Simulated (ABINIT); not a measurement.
NaH (Fm-3m): refractive index against wavelength

The refractive index of NaH (Fm-3m) below the direct gap (4.56 eV on the mesh) is read from one computed spectrum, n = √(Re ε).

Symmetry: Fm-3m, No. 225, cubic system. The conventional cell has a = 4.880 Å, b = 4.880 Å, c = 4.880 Å, α = 90.00°, β = 90.00°, γ = 90.00°. Na on site a is surrounded by 6 H at 2.44 Å. H on site b has 6 Na at 2.44 Å as nearest neighbours.

Method: ABINIT 10.8.3, PBE, independent particles, k-mesh 12×12×12, Lorentzian half width 0.05 eV.

Launch of the response step: `optic optic.abi`. The run took 22 s, its band step included, on 4 threads of Arm Neoverse V2, on a shared host.

```
wavelength (nm)  photon energy E (eV)       n
           1064                 1.165  1.7953
            850                 1.459  1.8107
            700                 1.771  1.8320
            633                 1.959  1.8476
            532                 2.331  1.8861
            450                 2.755  1.9460
            405                 3.061       ?
```

In the single-oscillator model n² − 1 = E₀E_d/(E₀² − E²), so 1/(n² − 1) = E₀/E_d − E²/(E₀E_d) is linear in E².

Working, on the rows shown:

| x = E² (eV²) | y = 1/(n² − 1) |
| --- | --- |
| 1.35784 | 0.449822 |
| 2.12762 | 0.438859 |
| 3.13716 | 0.424408 |
| 3.83641 | 0.414314 |
| 5.43137 | 0.391026 |
| 7.59115 | 0.35882 |

Means: x̄ = 3.9136, ȳ = 0.41287. Σ(x − x̄)(y − ȳ) = -0.3819, Σ(x − x̄)² = 26.16. Slope = -0.3819 / 26.16 = -0.0146; intercept = ȳ − slope · x̄ = 0.47. Turned back into n, the line misses the rows shown by at most 0.00074.

Question: What does the fit predict for the withheld row, and how well does it do?

Answer: At x = 9.3718 the line gives y = 0.3332, that is 2.0003. The run gave 2.0040, so the extrapolation is off by 0.0037, 1.8 % of the range in the table.

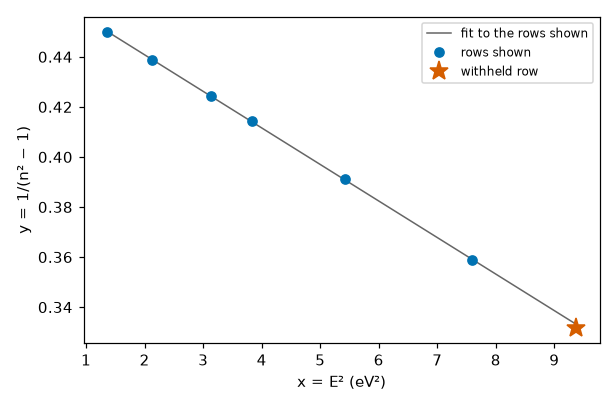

Refitted with all rows, the slope is -0.01475 and the intercept 0.47047. These give E₀ = √(intercept/−slope) = 5.65 eV and E_d = E₀/intercept = 12.0 eV; E₀ is 1.2 times the direct gap. The electronic limit at long wavelengths, without lattice vibrations, is n = √(1 + 1/intercept) = 1.768. Excitons are left out and so are local fields; PBE gaps are as a rule too small. The values come from a sum over the points of one k-mesh and carry its error, which grows as the direct gap shrinks.

[Logs are printed without paths, hosts, clocks, repeated set-up lines and the standing remarks that a program may print on its own settings, such as how far it seeks lower states.]
